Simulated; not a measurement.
## Where Pt_Mg puts its levels in the gap of MgS (F-43m)

Charge states of Pt_Mg in MgS (F-43m), set against the band edges. Model: a cell of 54 host atoms with 1 Mg taken out and 1 Pt put in.

Main program and level: unnamed code; place-levels on PBEsol runs: charge-transition levels and formation energies with image-charge correction and potential alignment at the atomic sites.

In doubt: warnings of the run leave room for a lower electronic state (in some of the runs), so energies may not be the lowest and differences between runs may mislead.

**1. The starting structure**

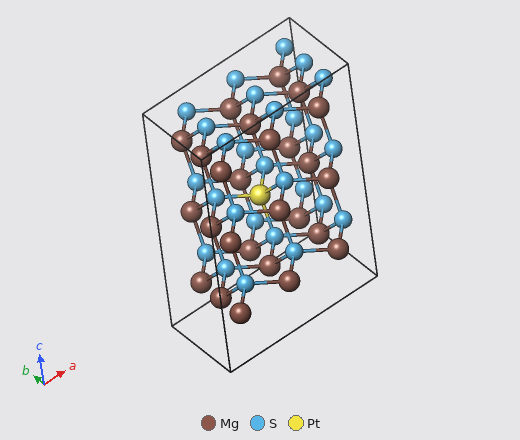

The starting structure, seen slightly off an axis (magnesium brown, sulfur blue, platinum yellow).

The cell holds 54 atoms: 26 Mg, 27 S and 1 Pt. Cell: a = 11.989 Å, b = 11.989 Å, c = 11.989 Å, α = 60.0°, β = 60.0°, γ = 60.0°. It derives from MgS (space group F-43m). Nearest the centre at fractional (0.333, 0.667, 0.667): Pt35 at 0.00 Å, S34 at 2.45 Å, S30 at 2.45 Å, S18 at 2.45 Å, S36 at 2.45 Å, Mg47 at 4.00 Å, Mg51 at 4.00 Å, Mg53 at 4.00 Å.

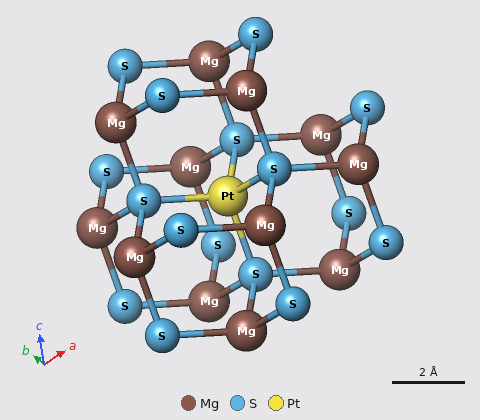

The atoms within 5 Å of the centre.

Screening for the image-charge correction: ε∞ = 4.14, ε0 = 6.69, computed on the host (DFPT, PBEsol).

The cell's shortest repeat is 12.0 Å.

**2. What was run first**

Levels follow from differences of total energies between charge states, each relaxed by itself.

The atoms start from small random displacements, which break the site symmetry. Forces are taken at the zone centre alone. The cell holds 1 electron more than the neutral one, with a uniform background that keeps it neutral on the whole. The electron count is odd, so at least one spin is unpaired; this run locks the moment at 1 μB.

One of the inputs; charge, spin and start change from state to state.

Contents of qm1_M1.relax/input.yaml:

```yaml
crystal:
  lattice:
    - [0.0, 8.4772986, 8.4772986]
    - [8.4772986, 0.0, 8.4772986]
    - [8.4772986, 8.4772986, 0.0]
  atoms:
    - { symbol: Mg, position: [0.0, 0.0, 0.0] }
    - { symbol: S, position: [0.08333333, 0.08333333, 0.08333333] }
[... 2 atom lines left out ...]
    - { symbol: Mg, position: [0.0, 0.0, 0.66666667] }
[... 6 atom lines left out ...]
    - { symbol: S, position: [0.08333333, 0.41666667, 0.75] }
    - { symbol: Mg, position: [0.0, 0.66666667, 0.0] }
[... 3 atom lines left out ...]
    - { symbol: Mg, position: [0.0, 0.66666667, 0.66666667] }
    - { symbol: S, position: [0.08333333, 0.75, 0.75] }
[... 2 atom lines left out ...]
    - { symbol: Mg, position: [0.33333333, 0.0, 0.33333333] }
[... 1 atom line left out ...]
    - { symbol: Mg, position: [0.33333333, 0.0, 0.66666667] }
[... 1 atom line left out ...]
    - { symbol: Mg, position: [0.33333333, 0.33333333, 0.0] }
[... 2 atom lines left out ...]
    - { symbol: S, position: [0.41666667, 0.41666667, 0.41666667] }
    - { symbol: Mg, position: [0.33333333, 0.33333333, 0.66666667] }
    - { symbol: S, position: [0.41666667, 0.41666667, 0.75] }
    - { symbol: Mg, position: [0.33333333, 0.66666667, 0.0] }
[... 1 atom line left out ...]
    - { symbol: Mg, position: [0.33333333, 0.66666667, 0.33333333] }
    - { symbol: S, position: [0.41666667, 0.75, 0.41666667] }
    - { symbol: Pt, position: [0.33333333, 0.66666667, 0.66666667] }
    - { symbol: S, position: [0.41666667, 0.75, 0.75] }
[... 9 atom lines left out ...]
    - { symbol: S, position: [0.75, 0.41666667, 0.41666667] }
    - { symbol: Mg, position: [0.66666667, 0.33333333, 0.66666667] }
[... 3 atom lines left out ...]
    - { symbol: Mg, position: [0.66666667, 0.66666667, 0.33333333] }
[... 1 atom line left out ...]
    - { symbol: Mg, position: [0.66666667, 0.66666667, 0.66666667] }
    - { symbol: S, position: [0.75, 0.75, 0.75] }
  host:
    repeats: [3, 3, 3]
    atoms:
      - { symbol: Mg, position: [0.0, 0.0, 0.0] }
      - { symbol: S, position: [0.25, 0.25, 0.25] }
total_charge: -1
basis:
  ecutwfc: 420
  xc_grid: 2
hamiltonian:
  xc: pbesol
kpoints:
  mp_grid: { grid: [1, 1, 1] }
magnetization:
  spin_polarized: true
  initial_magnetization: 1
  spin_locking: { lock_magnetization: hard }
scf:
  occupations: { method: fixed }
  max_iter: 80
output:
  forces: true
  charged_corrections:
    epsilon: 4.14
    static_epsilon: 6.69
    defect_position: [0.333333, 0.666667, 0.666667]
relax:
  f_tol: 0.03
  max_steps: 80
  random_displacement: { seed: 6271 }
checkpoint:
  write: "../qm1_M1.relax.run"
  compress: false
  write_wavefunctions: true
  write_every: 100000
```

The run is started by

```sh
> dft run input.yaml --threads 4 --pin off --max-ram 6594MiB --backend cpu --events-out ev --progress --plain --runs-dir out
```

The run of this state that the levels use, under PBEsol:

Contents of qm1_M1.point/input.yaml:

```yaml
crystal:
  checkpoint: "../qm1_M1.relax.run"
  host: checkpoint
total_charge: -1
basis:
  ecutwfc: 420
  xc_grid: 2
hamiltonian:
  xc: pbesol
kpoints:
  mp_grid: { grid: [1, 1, 1] }
magnetization:
  spin_polarized: true
  initial_magnetization: 1
  spin_locking: { lock_magnetization: hard }
scf:
  occupations: { method: fermi_dirac, width: 0.01 }
  max_iter: 80
output:
  forces: true
  eigenvalues: true
  charged_corrections:
    epsilon: 4.14
    static_epsilon: 6.69
    defect_position: [0.333333, 0.666667, 0.666667]
  eigenstates: { localisation: true }
  populations: true
  efg: {}
  band_densities: [{ bands: [v1, v1] }, { bands: [c1, c1] }]
  write_density: true
  write_potential: true
  volumetric_format: npy
checkpoint:
  read: "../qm1_M1.relax.run"
  write: "../qm1_M1.point.run"
  compress: false
  write_wavefunctions: false
  write_every: 100000
```

Relaxations under PBEsol at the zone centre alone; times on 4 threads of Arm Neoverse V1, shared host:

```tsv
charge	moment (μB)	occupations	outcome	steps	largest displacement against the far atoms (Å)	time
−1	1	fixed	converged	16	0.92	4.6 min
0	0	fixed	not converged	-	-	38 s
0	0	fermi-dirac	converged	7	0.35	2.6 min
+1	1	fixed	converged	6	0.10	3.3 min
```

Single points under PBEsol at the zone centre alone; times on 4 threads of Arm Neoverse V1, shared host:

```tsv
charge	moment (μB)	occupations	outcome	time
−1	1	fermi-dirac	converged	22 s
0	0	fermi-dirac	converged	7.7 s
+1	1	fermi-dirac	converged	23 s
```

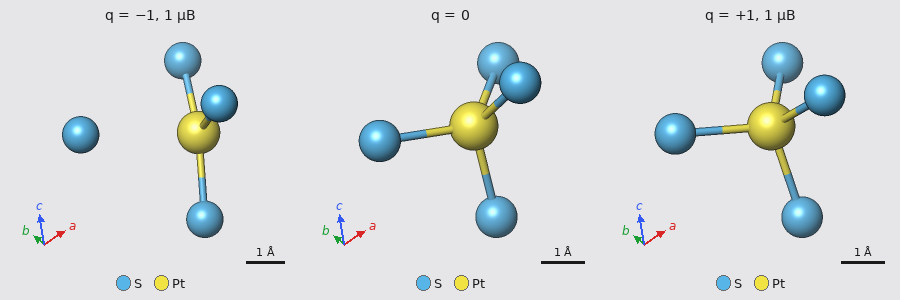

The structures near the centre after relaxation with PBEsol, by charge. Bonds to atoms that aren't drawn are left out.

Distances (Å) from Pt35 to the nearest atoms after relaxation with PBEsol:

```tsv
charge	moment (μB)	1.	2.	3.	4.	5.	6.
−1	1	S 2.30	S 2.30	S 2.45	Mg 3.16	Mg 3.16	S 3.34
0	0	S 2.37	S 2.37	S 2.37	S 2.37	Mg 3.88	Mg 3.88
+1	1	S 2.35	S 2.35	S 2.36	S 2.38	Mg 3.98	Mg 3.99
```

**3. Placing the levels, PBEsol**

A charged cell interacts with its images and the background, and its potential has another zero than the host's. place-levels removes the first by a point-charge model, screened by the static dielectric constant since the ions have relaxed around the charge, and the second by comparing potentials at atoms far from the defect.

The host is a run of the defect-free crystal in the same cutoffs, grids and k-points, so that basis and sampling errors cancel in part in the differences. The host is run in a cell of 2 atoms on a matching mesh. Its band edges are searched through the zone by a band path, so the gap is smaller than, or equal to, that on the mesh. Chemical potentials are energies per atom of Mg (hcp) and Pt (fcc), run with the same functional and cutoff.

Contents of levels.point.yaml:

```yaml
host:
  run: host.point.run
states: [qm1_M1.point.run, q0.point.run, qp1_M1.point.run]
geometry_from:
  qm1_M1.point.run: qm1_M1.relax.run
  q0.point.run: q0.relax_smeared.run
  qp1_M1.point.run: qp1_M1.relax.run
chemical_potentials:
  Mg:
    energy: -1912.053531
    dataset: "<sha256 of the dataset>"
  Pt:
    energy: -12383.822528
    dataset: "<sha256 of the dataset>"
```

The run is started by

```sh
> dft place-levels levels.point.yaml -- --threads 4 --pin off --max-ram 6594MiB
```

Numbers of over 12 decimals in the logs are rounded to 6 here.

The program printed:

```text
[... repeated set-up lines and file paths are left out, and long positions are rounded to six places ...]
(+1/0) 0.974 eV above the valence edge, 2.320 eV under the conduction edge
(0/-1) 1.894 eV above the valence edge, 1.400 eV under the conduction edge
formation energy of charge +1: +3.552 eV with the Fermi level at the valence edge
formation energy of charge 0: +4.526 eV with the Fermi level at the valence edge
formation energy of charge -1: +6.420 eV with the Fermi level at the valence edge
  edges by pbesol, gap 3.294 eV; the host is sampled to repeats of 11.99 Å
  the defect's cells are sampled to repeats of 11.99 Å, like sampling
  charge +1: -86062.3181 eV with its correction of +0.418 eV, at epsilon 6.69, aligned at sites: +0.1273 eV, mean over 19 atomic sites at or beyond 5.99 Å from the defect at [0.3333, 0.6667, 0.6667], with +0.000000 for the charge's moments and without [...]
  charge 0: +0.000 eV for its dipole among its images, +0.000 omitted
  charge -1: -86053.1072 eV with its correction of +0.105 eV, at epsilon 6.69, aligned at sites: +0.1856 eV, mean over 19 atomic sites at or beyond 5.99 Å from the defect at [0.3333, 0.6667, 0.6667], with -0.000000 for the charge's moments and without [...]
  of states[2] (qp1_M1.point.run): how wide its charge is, is not read beside other atoms or cores, and a band state would take no correction. [...]
  of states[1] (q0.point.run): its only k-point is the zone centre, where a defect's energies can be off by tenths of an eV or more: see "From the zone centre to a mesh" in the quickstart; [...]
  of states[0] (qm1_M1.point.run): how wide its charge is, is not read beside other atoms or cores, and a band state would take no correction. [...]
```

Elapsed: 0.19 s, on 4 threads of Arm Neoverse V1, shared host.

Levels between the charges placed, in eV above the valence top:

```tsv
	gap (eV)	(+1/0)	(0/−1)
PBEsol	3.29	0.97	1.89
```

Corrections by state:

```tsv
charge	moment (μB)	image terms and alignment (eV)	band filling (eV)	ε used	over the lowest of its charge, as the program ranks them, band filling apart (eV)
+1	1.0	0.418	-	6.69	0.000
0	0.0	0.000	-	-	0.000
−1	1.0	0.105	-	6.69	0.000
```

From the program's caveats on the states, each cut to its opening words:

- charge +1 (1 μB), −1 (1 μB): how wide its charge is, is not read beside other atoms or cores, and a band state would take no correction
- charge +1 (1 μB), 0, −1 (1 μB): its only k-point is the zone centre, where a defect's energies can be off by tenths of an eV or more
- charge +1 (1 μB): its alignment with the host at atomic sites is doubtful: the mean over the far sites moves by -0.1345 eV from their farther parts to their nearer, more than [...]
- charge +1 (1 μB), −1 (1 μB): flagged: stability check not made
- charge 0: its displacements don't fall off away from the defect: farther atoms stand 0.046 Å off the host's places
- charge −1 (1 μB): its alignment with the host at atomic sites is doubtful: the mean over the far sites moves by +0.0660 eV from their farther parts to their nearer, more than [...]

Chemical potentials of the elements' reference phases, run alike. Formation energy by charge state (elemental references; gap 3.29 eV):

```tsv
charge	at valence top (eV)	at conduction bottom (eV)	correction included (eV)
+1	3.55	6.85	0.42
0	4.53	4.53	0.00
−1	6.42	3.13	0.11
```

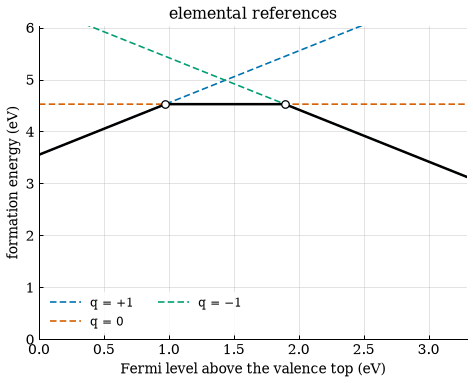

Formation energy against Fermi level; the thick line follows the lowest charge state and circles mark the transition levels.

Transition levels lie at 0.97 eV (+1/0) and 1.89 eV (0/−1) above the valence top.

**4. Results**

| Property | Result |
| --- | --- |
| gap of the host | 3.29 eV (PBEsol) |
| level (plus 1/0) | 0.97 eV above the valence top |
| level (0/minus 1) | 1.89 eV above the valence top |
| lowest of the charges placed, just above the valence top (0.02 eV) | +1 |
| lowest of the charges placed, just below the conduction bottom (0.02 eV) | −1 |
| lowest formation energy at mid-gap of the charges run, elemental references | 4.53 eV |

In words: Of the charges placed (−1, 0 and +1), the lowest changes at 0.97 eV (+1/0) and 1.89 eV (0/−1) above the valence top, in a gap of 3.29 eV. Charges above +1 and below −1 were not placed, so these runs say nothing of levels that involve them. States placed: +1 at 1 μB; 0 at 0 μB; −1 at 1 μB. Other spin states or structures, where not listed, weren't placed. At charge −1 the atom put in ends up to 0.9 Å from its starting place, so the name tells the start alone and the levels can join different sites. Pt is taken at its element; compounds, which aren't counted here, bound the chemical potentials and would shift these formation energies. At these k-points the host's energy lies 0.049 eV an atom over its dense-mesh value, so formation energies, which change the electron count of bands, can be off by tenths of an eV. Charge 0 ran without spin polarisation alone, with filled and empty levels under 1 eV apart; a triplet, if lower, would move its levels. The program doubts the alignment of potentials for at least one state, a sign that the cell is small. What this leaves open: sampling at the zone centre alone can move energies of charged and open-shell states by tenths of an eV or more in cells of this size; PBEsol makes the gap too small and tends to spread out bound carriers; spin–orbit coupling, which can matter with heavy atoms, is left out.

[Logs are printed without paths, hosts, clocks, repeated set-up lines and the standing remarks that a program may print on its own settings, such as how far it seeks lower states.]

[Hosts, paths, dates, database ids (printed as entryN), source tags and the programs' standing remarks are cut or masked in the printed files.]

[Where a table of states has a column of steps, it counts the stored structures, which are thinned; the runs took as many ionic steps or more.]

[A defect's name tells the site on which it was built; relaxed atoms can leave that site.]

[For some hosts the program warned that the k-mesh of the response run may be too coarse for force constants and the static dielectric constant; such warnings are not shown here.]
